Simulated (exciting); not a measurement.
Two BSE runs for the Mg K edge of MgTe, space group F-43m. Run A: exciting, all-electron LAPW+lo, PBEsol, exchange and screened direct term (singlet BSE), 4×4×4 shifted k points, 25 conduction bands, |G+q| up to 3 bohr⁻¹, full RPA screening with nempty = 50, Lorentzian half width 0.45 eV. Run B has a fault in its input.

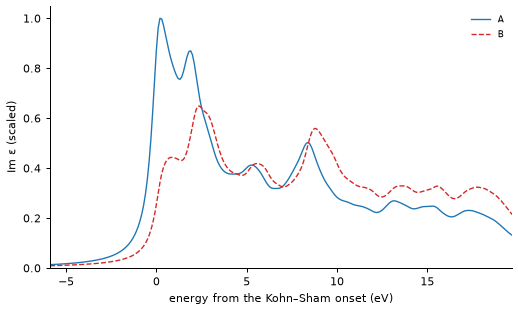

Energy from the Kohn–Sham onset, core level to the lowest empty state found on the meshes used; one zero for both, scaled to A's maximum.

What most likely went wrong in run B?

The cutoff of the kernels is far too low (cutoff of the kernels (bohr⁻¹) from 3 to 0.6). Against run A the r.m.s. difference is 41 %. The highest maximum lies at 2.4 eV (0.65), against 0.2 eV (1.00). The first bright state moves from 0.04 to 0.13 eV. The kernels miss the short-range part of the Coulomb interaction, its components above their cutoff. Other settings could leave a like mark; this is the change that was made.

Wall times in the study that this comes from, which may hold more runs than are used here (exciting, PBEsol, LAPW, MgTe, 2 atoms, k-mesh 4×4×4), all on 4 MPI ranks of Intel Xeon at 2.50GHz (Skylake/Cascade Lake), shared host:

| run | empty bands | runs | wall time |
| --- | --- | --- | --- |
| SCF | – | 2 | 34 to 36 s each |
| core-level BSE | 25 | 1 | 18 min |
| core-level BSE (altered settings) | 25 | 1 | 5.4 min |

Each time is that of one step. Some steps read the files of earlier runs, which need not all be listed here.

[Hosts, paths, dates, database ids (printed as entryN), source tags and the programs' standing remarks are cut or masked in the printed files.]
